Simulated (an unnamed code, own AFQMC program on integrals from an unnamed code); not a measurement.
**PtH₂O (singlet): AFQMC on the coupled-cluster ladder at scale of all distances = 1.000, def2-SVP**

Aim: compute PtH₂O (singlet) with auxiliary-field quantum Monte Carlo on the same integrals as coupled cluster, and set the energies side by side.

Method: def2-SVP, frozen cores; program: unnamed code, Gaussian basis, and an in-house AFQMC program on its integrals; all values are calculated.

The runs, in order: CCSD(T) on RHF; CCSDT(Q) on RHF; PBE (unrestricted); r2SCAN (unrestricted); PBE0 (unrestricted); B3LYP (unrestricted); wB97M-V (unrestricted); B2PLYP (unrestricted); Phaseless AFQMC, CISD trial on RHF; Phaseless AFQMC, single-determinant trial on RHF; UHF; CCSD(T) on UHF; CCSDT(Q) on UHF.

19 further runs of the same task are left out: 8 that didn't finish, 11 set aside as unsound or not needed.

## 1. What is computed

The geometry derives from a PBE0/def2-TZVP stationary point (not a proven minimum). All distances are scaled together. No spin-orbit coupling is included. Elements past krypton take def2 core potentials.

4 atoms, charge 0, spin multiplicity 1.

Atoms are counted from 1 here; the program's logs count them from 0.

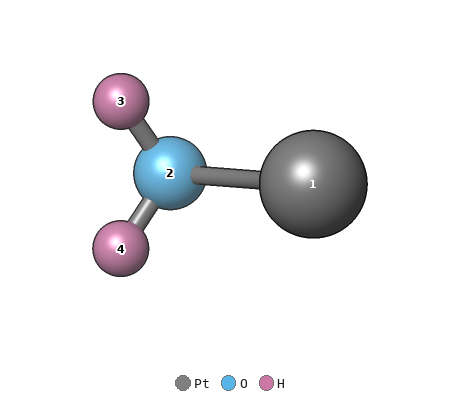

The geometry (platinum grey, oxygen blue, hydrogen pink); atoms are numbered from 1 in the order of the file.

Geometry (Å):

```mol
H2OPt
  3D, bonds by distance, orders not assigned

  4  3  0  0  0  0  0  0  0  0999 V2000
    0.0048    0.0000    0.1741 Pt  0  0
   -0.1104    0.0000   -1.8575 O   0  0
    0.4099   -0.7773   -2.1046 H   0  0
    0.4099    0.7773   -2.1046 H   0  0
  1  2  8  0
  2  3  8  0
  2  4  8  0
M  END
```

## 2. CCSD(T) on RHF

Input file in.yaml:

```yaml
crystal:
  periodic: [false, false, false]
  atoms:
    - {symbol: Pt, position_ang: [0.004818, 0.000000, 0.174084]}
    - {symbol: O, position_ang: [-0.110390, 0.000000, -1.857469]}
    - {symbol: H, position_ang: [0.409891, -0.777259, -2.104556]}
    - {symbol: H, position_ang: [0.409892, 0.777259, -2.104556]}
basis:
  gaussian: {orbitals: def2-SVP}
magnetization: {spin_polarized: false}
correlation: {method: ccsd_t, electrons: outside_noble_gas, hamiltonian_folder: ham}
```

Started as:

```
> dft run in.yaml --threads 1 --pin off --events-out ev --progress --plain --max-ram 16896MiB --backend cuda --devices 0, --max-vram 18GiB
```

The program printed (excerpt; [...] marks lines left out):

```text
Functional definition: HF
  name "HF"
  cite "Fock, Z. Phys. 61, 126 (1930) doi:10.1007/BF01340294"
  parent pbe
[...]
558 factors; integrals over basis functions are off by at most 8.3e-4 eV
[...]
mean field -5287.85978982 eV, -194.3252630359 hartree, gradient 1.1e-6 eV, S^2 0.000000; 2 other end points of the search recorded, 0 dependent functions left out; unrestricted orbitals would lower it
determinant -5287.85978982 eV, -194.3252630359 hartree, with singles and doubles -5300.25046924 eV, -194.7806121058 hartree
determinant -5283.34872853 eV, -194.1594845912 hartree, with singles and doubles -5295.03180362 eV, -194.5888296817 hartree
5 core orbitals not correlated: weight in the atoms' cores, before any rotation towards them, 1.000 or more for the frozen orbitals, at most 0.000 for the correlated occupied ones
reference -5287.85978982 eV, -194.3252630359 hartree; 9, 9 occupied and 42, 42 virtual orbitals, 558 factors
second order -12.50915508 eV of doubles, -0.00000000 eV of singles
cycle   1  -12.39440716 eV  change   -3.7e-3 eV  update   3.2e-3
[...]
cycle  11  -12.39429738 eV  change    8.4e-6 eV  update   6.6e-6
perturbative correction -0.32717025 eV, -0.0120232848 hartree
Total energy: -5300.58125744 eV, -194.7927683481 hartree
```

It took 2 s on 1 × NVIDIA H100 80GB HBM3 with 1 thread of AMD EPYC 7R13 (Zen 3), shared host; peak host memory 1.6 GiB.

From the report: correlation -12.7215 eV; T1 0.021; largest double amplitude 0.07.

This run also writes the integrals to the folder ham.

## 3. CCSDT(Q) on RHF

Edit in.yaml of step 2 so:

```diff
@@ -10,2 +10,2 @@
 magnetization: {spin_polarized: false}
-correlation: {method: ccsd_t, electrons: outside_noble_gas, hamiltonian_folder: ham}
+correlation: {method: ccsdt_q, electrons: outside_noble_gas}
```

Same command.

The program printed (excerpt; [...] marks lines left out):

```text
Functional definition: HF
  name "HF"
  cite "Fock, Z. Phys. 61, 126 (1930) doi:10.1007/BF01340294"
  parent pbe
[...]
1046 factors; integrals over basis functions are off by at most 1.9e-7 eV
[...]
mean field -5287.85993734 eV, -194.3252684572 hartree, gradient 1.1e-6 eV, S^2 0.000000; 2 other end points of the search recorded, 0 dependent functions left out; unrestricted orbitals would lower it
determinant -5287.85993734 eV, -194.3252684572 hartree, with singles and doubles -5300.25064615 eV, -194.7806186072 hartree
determinant -5283.34885161 eV, -194.1594891141 hartree, with singles and doubles -5295.03195683 eV, -194.5888353118 hartree
5 core orbitals not correlated: weight in the atoms' cores, before any rotation towards them, 1.000 or more for the frozen orbitals, at most 0.000 for the correlated occupied ones
reference -5287.85993734 eV, -194.3252684572 hartree; 9, 9 occupied and 42, 42 virtual orbitals, 1046 factors
second order -12.50921576 eV of doubles, -0.00000000 eV of singles
cycle   1  -12.04105097 eV  change    4.7e-1 eV  update   1.1e-1
[...]
cycle  23  -12.74067980 eV  change    3.7e-7 eV  update   1.3e-6
perturbative correction -0.02242209 eV, -0.0008239966 hartree
Total energy: -5300.62303923 eV, -194.7943038004 hartree
```

Run time: 4.3 s. Hardware: 1 × NVIDIA H100 80GB HBM3 with 1 thread of AMD EPYC 7R13 (Zen 3), shared host; peak host memory 1.6 GiB.

From the report: correlation -12.7631 eV; T1 0.016; largest double amplitude 0.10.

## 4. PBE (unrestricted)

Edit in.yaml of step 3 so:

```diff
@@ -9,3 +9,4 @@
   gaussian: {orbitals: def2-SVP}
-magnetization: {spin_polarized: false}
-correlation: {method: ccsdt_q, electrons: outside_noble_gas}
+magnetization: {spin_polarized: true, initial_magnetization: 0}
+hamiltonian: {xc: {name: PBE}}
+output: {orbitals: {seedname: orbitals}}
```

Started as:

```
> dft run in.yaml --threads 1 --pin off --events-out ev --progress --plain --max-ram 5632MiB --backend cpu
```

The program printed (excerpt; [...] marks lines left out):

```text
Functional definition: PBE
  name "PBE"
  cite "Perdew, Burke & Ernzerhof, Phys. Rev. Lett. 77, 3865 (1996) doi:10.1103/PhysRevLett.77.3865"
  parent pbe
[...]
592 factors; their error is unknown
[...]
mean field -5322.74711943 eV, -195.6073487516 hartree, gradient 5.2e-6 eV, S^2 0.000000; 9 other end points of the search recorded, 0 dependent functions left out
reference -5322.74715505 eV, -195.6073500607 hartree; 14, 14 occupied and 42, 42 virtual orbitals, 592 factors
Total energy: -5322.74715505 eV, -195.6073500607 hartree
```

Run time: 7.5 s. Hardware: 1 thread of AMD EPYC 7R13 (Zen 3), shared host; peak memory 1.6 GiB.

From the report: ⟨S²⟩ of the determinant 0.000 (pure singlet: 0.00).

## 5. r2SCAN (unrestricted)

Edit in.yaml of step 4 so:

```diff
@@ -10,3 +10,2 @@
 magnetization: {spin_polarized: true, initial_magnetization: 0}
-hamiltonian: {xc: {name: PBE}}
-output: {orbitals: {seedname: orbitals}}
+hamiltonian: {xc: {name: r2SCAN}}
```

The command is unchanged.

The program printed (excerpt; [...] marks lines left out):

```text
Functional definition: r2SCAN
  name "r2SCAN"
  cite "Furness, Kaplan, Ning, Perdew & Sun, J. Phys. Chem. Lett. 11, 8208 (2020) doi:10.1021/acs.jpclett.0c02405"
  cite "Furness, Kaplan, Ning, Perdew & Sun, J. Phys. Chem. Lett. 11, 9248 (2020) doi:10.1021/acs.jpclett.0c03077"
  parent r2scan
[...]
592 factors; their error is unknown
[...]
mean field -5323.93749105 eV, -195.6510941015 hartree, gradient 7.1e-6 eV, S^2 0.084216; 14 other end points of the search recorded, 0 dependent functions left out
reference -5323.93750745 eV, -195.6510947045 hartree; 14, 14 occupied and 42, 42 virtual orbitals, 592 factors
Total energy: -5323.93750745 eV, -195.6510947045 hartree
```

Wall time 27 s (1 thread of AMD EPYC 7R13 (Zen 3), shared host); peak memory 1.6 GiB.

From the report: ⟨S²⟩ of the determinant 0.084 (pure singlet: 0.00).

## 6. PBE0 (unrestricted)

Edit in.yaml of step 5 so:

```diff
@@ -10,2 +10,3 @@
 magnetization: {spin_polarized: true, initial_magnetization: 0}
-hamiltonian: {xc: {name: r2SCAN}}
+hamiltonian: {xc: {name: PBE0}}
+output: {orbitals: {seedname: orbitals}}
```

Same command.

The program printed (excerpt; [...] marks lines left out):

```text
Functional definition: PBE0
  name "PBE0"
  cite "Adamo & Barone, J. Chem. Phys. 110, 6158 (1999) doi:10.1063/1.478522"
  cite "Perdew, Burke & Ernzerhof, Phys. Rev. Lett. 77, 3865 (1996) doi:10.1103/PhysRevLett.77.3865"
  parent pbe
[...]
558 factors; integrals over basis functions are off by at most 8.3e-4 eV
[...]
mean field -5321.25275000 eV, -195.5524316879 hartree, gradient 6.6e-6 eV, S^2 0.000000; 3 other end points of the search recorded, 0 dependent functions left out
reference -5321.25277718 eV, -195.5524326866 hartree; 14, 14 occupied and 42, 42 virtual orbitals, 558 factors
Total energy: -5321.25277718 eV, -195.5524326866 hartree
```

Wall time 4.1 s (1 thread of AMD EPYC 7R13 (Zen 3), shared host); peak memory 1.6 GiB.

From the report: ⟨S²⟩ of the determinant 0.000 (pure singlet: 0.00).

## 7. B3LYP (unrestricted)

Edit in.yaml of step 6 so:

```diff
@@ -10,3 +10,2 @@
 magnetization: {spin_polarized: true, initial_magnetization: 0}
-hamiltonian: {xc: {name: PBE0}}
-output: {orbitals: {seedname: orbitals}}
+hamiltonian: {xc: {name: B3LYP}}
```

Same command.

The program printed (excerpt; [...] marks lines left out):

```text
Functional definition: B3LYP
  name "B3LYP"
  cite "Stephens, Devlin, Chabalowski & Frisch, J. Phys. Chem. 98, 11623 (1994) doi:10.1021/j100096a001"
  cite "Becke, Phys. Rev. A 38, 3098 (1988) doi:10.1103/PhysRevA.38.3098"
  cite "Lee, Yang & Parr, Phys. Rev. B 37, 785 (1988) doi:10.1103/PhysRevB.37.785"
  cite "Vosko, Wilk & Nusair, Can. J. Phys. 58, 1200 (1980) doi:10.1139/p80-159"
[...]
558 factors; integrals over basis functions are off by at most 8.3e-4 eV
[...]
mean field -5324.99887267 eV, -195.6900991567 hartree, gradient 1.0e-5 eV, S^2 0.000000; 3 other end points of the search recorded, 0 dependent functions left out
reference -5324.99906979 eV, -195.6901064007 hartree; 14, 14 occupied and 42, 42 virtual orbitals, 558 factors
Total energy: -5324.99906979 eV, -195.6901064007 hartree
```

Wall time 3.8 s (1 thread of AMD EPYC 7R13 (Zen 3), shared host); peak memory 1.6 GiB.

From the report: ⟨S²⟩ of the determinant 0.000 (pure singlet: 0.00).

## 8. wB97M-V (unrestricted)

Edit in.yaml of step 7 so:

```diff
@@ -10,2 +10,3 @@
 magnetization: {spin_polarized: true, initial_magnetization: 0}
-hamiltonian: {xc: {name: B3LYP}}
+hamiltonian: {xc: {name: wB97M-V}}
+output: {orbitals: {seedname: orbitals}}
```

The command is unchanged.

The program printed (excerpt; [...] marks lines left out):

```text
Functional definition: wB97M-V
  name "wB97M-V"
  cite "Mardirossian & Head-Gordon, J. Chem. Phys. 144, 214110 (2016) doi:10.1063/1.4952647"
  cite "Becke, J. Chem. Phys. 107, 8554 (1997) doi:10.1063/1.475007"
  cite "Vydrov & Van Voorhis, J. Chem. Phys. 133, 244103 (2010) doi:10.1063/1.3521275"
  # Of w^i u^j: cxij and so on, Table III.
[...]
  gx(w, u) = 1 - cx + cx01*u + cx10*w
  gss(w, u) = css00 + css04*u^4 + css10*w + css20*w^2 + css43*w^4*u^3
  gos(w, u) = cos00 + cos10*w + (cos20 + cos21*u)*w^2 + (cos60 + cos61*u)*w^6
[...]
      + integral(e_c_pw_mod_opposite_spin*gos(b97_w_opposite, b97_u_opposite)) + vv10(b, c)
558 factors; integrals over basis functions are off by at most 8.3e-4 eV
142 factors; integrals over basis functions are off by at most 2.5e-5 eV
[...]
mean field -5320.41254975 eV, -195.5215548980 hartree, gradient 9.4e-6 eV, S^2 0.000000; 3 other end points of the search recorded, 0 dependent functions left out
reference -5320.41259305 eV, -195.5215564895 hartree; 14, 14 occupied and 42, 42 virtual orbitals, 558 factors
Total energy: -5320.41259305 eV, -195.5215564895 hartree
```

Run time: 14 s. Hardware: 1 thread of AMD EPYC 7R13 (Zen 3), shared host; peak memory 1.6 GiB.

From the report: ⟨S²⟩ of the determinant 0.000 (pure singlet: 0.00).

## 9. B2PLYP (unrestricted)

Edit in.yaml of step 8 so:

```diff
@@ -10,3 +10,3 @@
 magnetization: {spin_polarized: true, initial_magnetization: 0}
-hamiltonian: {xc: {name: wB97M-V}}
-output: {orbitals: {seedname: orbitals}}
+hamiltonian: {xc: {name: B2PLYP}}
+correlation: {electrons: outside_noble_gas}
```

The command is unchanged.

The program printed (excerpt; [...] marks lines left out):

```text
Functional definition: B2PLYP
  name "B2PLYP"
  cite "Grimme, J. Chem. Phys. 124, 034108 (2006) doi:10.1063/1.2148954"
  cite "Becke, Phys. Rev. A 38, 3098 (1988) doi:10.1103/PhysRevA.38.3098"
  cite "Lee, Yang & Parr, Phys. Rev. B 37, 785 (1988) doi:10.1103/PhysRevB.37.785"
[...]
558 factors; integrals over basis functions are off by at most 8.3e-4 eV
[...]
mean field -5311.19761198 eV, -195.1829121810 hartree, gradient 2.9e-6 eV, S^2 0.316091; 8 other end points of the search recorded, 0 dependent functions left out
5 core orbitals not correlated: weight in the atoms' cores, before any rotation towards them, 1.000 or more for the frozen orbitals, at most 0.000 for the correlated occupied ones
reference -5311.19773543 eV, -195.1829167178 hartree; 9, 9 occupied and 42, 42 virtual orbitals, 558 factors
second order -14.79998108 eV of doubles, -0.00000000 eV of singles
Total energy: -5315.19373032 eV, -195.3297668215 hartree
```

It took 8.5 s on 1 thread of AMD EPYC 7R13 (Zen 3), shared host; peak memory 1.6 GiB.

From the report: ⟨S²⟩ of the determinant 0.316 (pure singlet: 0.00).

## 10. Phaseless AFQMC, CISD trial on RHF

It reads the integrals that the CCSD(T) run on this determinant wrote.

Started as:

```
> afqmc ham --method phaseless --trial cisd --walkers 4000 --populations 20 --least-time 60 --time-step 0.005 --steps-per-block 50 --equilibration-blocks 40 --max-blocks 4000 --target-error 0.00026 --factor-cut 1e-05 --seed 219 --release-times 0.24,0.6,1.2,1.8,2.6 --release-step 0.04 --release-every 4 --taylor-order 6
```

The program printed:

```text
orbitals 51  electrons 9 9  factors 427 of 558
reference energy -194.32526304 Eh
CCSD correlation -0.45548199 Eh in 18 cycles, weight of the determinant in the CISD state 0.8513
energy of the start -194.780737 Eh
 block  time / (1/Eh)  mean weight  energy / Eh
     1     0.250  0.9997  -194.772220
     2     0.500  1.0001  -194.778426
     3     0.750  0.9999  -194.783487
     4     1.000  0.9999  -194.785841
     5     1.250  0.9998  -194.789275
     6     1.500  1.0002  -194.790610
     7     1.750  1.0002  -194.791533
     8     2.000  1.0000  -194.792112
     9     2.250  1.0000  -194.793485
    10     2.500  1.0002  -194.791972
    13     3.250  1.0000  -194.793944
    16     4.000  1.0001  -194.794162
    19     4.750  1.0001  -194.793805
    22     5.500  0.9998  -194.793668
    25     6.250  1.0005  -194.794285
    28     7.000  0.9995  -194.792364
    31     7.750  1.0002  -194.793074
    34     8.500  1.0001  -194.793598
    37     9.250  1.0001  -194.794628
    40    10.000  0.9999  -194.794662
    43    10.750  0.9997  -194.795910
    46    11.500  0.9996  -194.795406
    49    12.250  1.0000  -194.792900
    52    13.000  1.0000  -194.793455
    55    13.750  1.0002  -194.793356
    58    14.500  0.9998  -194.794433
    61    15.250  1.0006  -194.793052
    64    16.000  0.9996  -194.793633
    67    16.750  0.9999  -194.796762
    70    17.500  0.9998  -194.794777
    73    18.250  1.0004  -194.796295
    76    19.000  1.0001  -194.792493
    79    19.750  1.0003  -194.793923
    82    20.500  0.9999  -194.792831
    85    21.250  0.9998  -194.793853
    88    22.000  0.9997  -194.793777
    91    22.750  1.0000  -194.793720
    94    23.500  1.0002  -194.794093
    97    24.250  1.0000  -194.795108
   100    25.000  1.0002  -194.796703
   103    25.750  1.0001  -194.794423
   106    26.500  0.9990  -194.793752
   109    27.250  1.0000  -194.795101
   112    28.000  0.9999  -194.796541
   115    28.750  0.9997  -194.795288
   118    29.500  1.0004  -194.795327
error from the spread of 20 populations
released: time / (1/Eh)  energy / Eh  error  mean overlap
  0.24  -194.794486  0.000294  0.9977
  0.60  -194.794937  0.000342  0.9948
  1.20  -194.795508  0.000227  0.9877
  1.80  -194.794963  0.000355  0.9761
  2.60  -194.794042  0.000767  0.9853
energy -194.794440 +/- 0.000234 Eh
```

Energy -5300.6267 ± 0.0064 eV. Caveats: constraint bias not in the error.

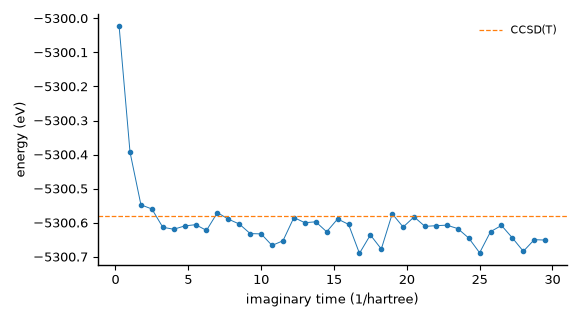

Block energies along the walk.

## 11. Phaseless AFQMC, single-determinant trial on RHF

It reads the integrals that the CCSD(T) run on this determinant wrote.

Started as:

```
> afqmc ham --method phaseless --trial hf --walkers 4000 --populations 20 --least-time 40 --time-step 0.005 --steps-per-block 20 --equilibration-blocks 160 --max-blocks 4000 --target-error 0.0013 --factor-cut 1e-05 --seed 9282 --taylor-order 6
```

The program printed:

```text
orbitals 51  electrons 9 9  factors 427 of 558
reference energy -194.32526304 Eh
CCSD correlation -0.45548199 Eh in 18 cycles, weight of the determinant in the CISD state 0.8513
energy of the start -194.325263 Eh
 block  time / (1/Eh)  mean weight  energy / Eh
     1     0.100  1.0027  -194.465640
     2     0.200  1.0036  -194.556042
     3     0.300  1.0042  -194.615574
     4     0.400  1.0034  -194.662810
     5     0.500  1.0029  -194.695660
     6     0.600  1.0024  -194.716615
     7     0.700  1.0021  -194.734831
     8     0.800  1.0013  -194.748858
     9     0.900  1.0010  -194.756929
    10     1.000  1.0008  -194.764303
    17     1.700  1.0001  -194.782577
    25     2.500  1.0000  -194.792544
    33     3.300  0.9998  -194.792750
    41     4.100  0.9996  -194.784260
    49     4.900  0.9996  -194.797067
    57     5.700  1.0002  -194.797018
    65     6.500  0.9999  -194.790532
    73     7.300  1.0004  -194.796765
    81     8.100  1.0000  -194.790249
    89     8.900  1.0004  -194.799699
    97     9.700  0.9998  -194.797939
   105    10.500  1.0001  -194.797136
   113    11.300  1.0002  -194.805627
   121    12.100  1.0003  -194.801615
   129    12.900  0.9996  -194.793081
   137    13.700  1.0002  -194.802495
   145    14.500  0.9997  -194.793523
   153    15.300  0.9993  -194.800317
   161    16.100  0.9995  -194.806882
   169    16.900  1.0002  -194.807360
   177    17.700  1.0002  -194.801851
   185    18.500  0.9996  -194.797726
   193    19.300  0.9999  -194.802917
   201    20.100  0.9999  -194.803436
   209    20.900  1.0002  -194.800282
   217    21.700  1.0001  -194.801541
   225    22.500  0.9999  -194.802014
   233    23.300  1.0000  -194.796284
   241    24.100  0.9996  -194.797867
   249    24.900  0.9999  -194.798394
   257    25.700  1.0001  -194.805854
   265    26.500  1.0003  -194.794720
   273    27.300  1.0000  -194.806132
   281    28.100  1.0002  -194.799600
   289    28.900  1.0000  -194.804013
   297    29.700  1.0002  -194.791606
   305    30.500  0.9998  -194.797711
   313    31.300  0.9998  -194.798431
   321    32.100  1.0000  -194.810542
   329    32.900  1.0002  -194.806396
   337    33.700  1.0002  -194.799274
   345    34.500  0.9999  -194.800459
error from the spread of 20 populations
energy -194.799772 +/- 0.001397 Eh
```

Hardware: 1 × NVIDIA H100 80GB HBM3 with 2 threads of AMD EPYC 7R13 (Zen 3), shared host.

Energy -5300.7718 ± 0.0380 eV. Caveats: constraint bias not in the error.

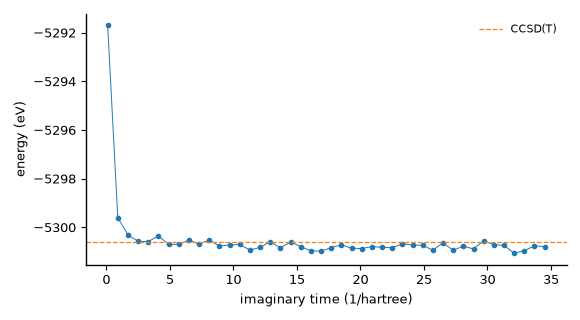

Block energies along the walk.

## 12. UHF

Edit in.yaml of step 9 so:

```diff
@@ -10,3 +10,3 @@
 magnetization: {spin_polarized: true, initial_magnetization: 0}
-hamiltonian: {xc: {name: B2PLYP}}
-correlation: {electrons: outside_noble_gas}
+hamiltonian: {xc: hf}
+output: {orbitals: {seedname: orbitals}}
```

Started as:

```
> dft run in.yaml --threads 1 --pin off --events-out ev --progress --plain --max-ram 16896MiB --backend cuda --devices 0, --max-vram 18GiB
```

The program printed (excerpt; [...] marks lines left out):

```text
Functional definition: HF
  name "HF"
  cite "Fock, Z. Phys. 61, 126 (1930) doi:10.1007/BF01340294"
  parent pbe
[...]
558 factors; integrals over basis functions are off by at most 8.3e-4 eV
[...]
mean field -5288.12437817 eV, -194.3349864782 hartree, gradient 2.1e-5 eV, S^2 0.669493; 11 other end points of the search recorded, 0 dependent functions left out
reference -5288.12437817 eV, -194.3349864782 hartree; 14, 14 occupied and 42, 42 virtual orbitals, 558 factors
Total energy: -5288.12437817 eV, -194.3349864782 hartree
```

Wall time 8.5 s (1 × NVIDIA H100 80GB HBM3 with 1 thread of AMD EPYC 7R13 (Zen 3), shared host); peak host memory 1.6 GiB.

From the report: ⟨S²⟩ of the determinant 0.669 (pure singlet: 0.00). The determinant is far from a pure spin state, so its energy mixes those of several spin states (harmless only where they are near-degenerate, as at dissociation).

(Continued in part 2 of 2.)
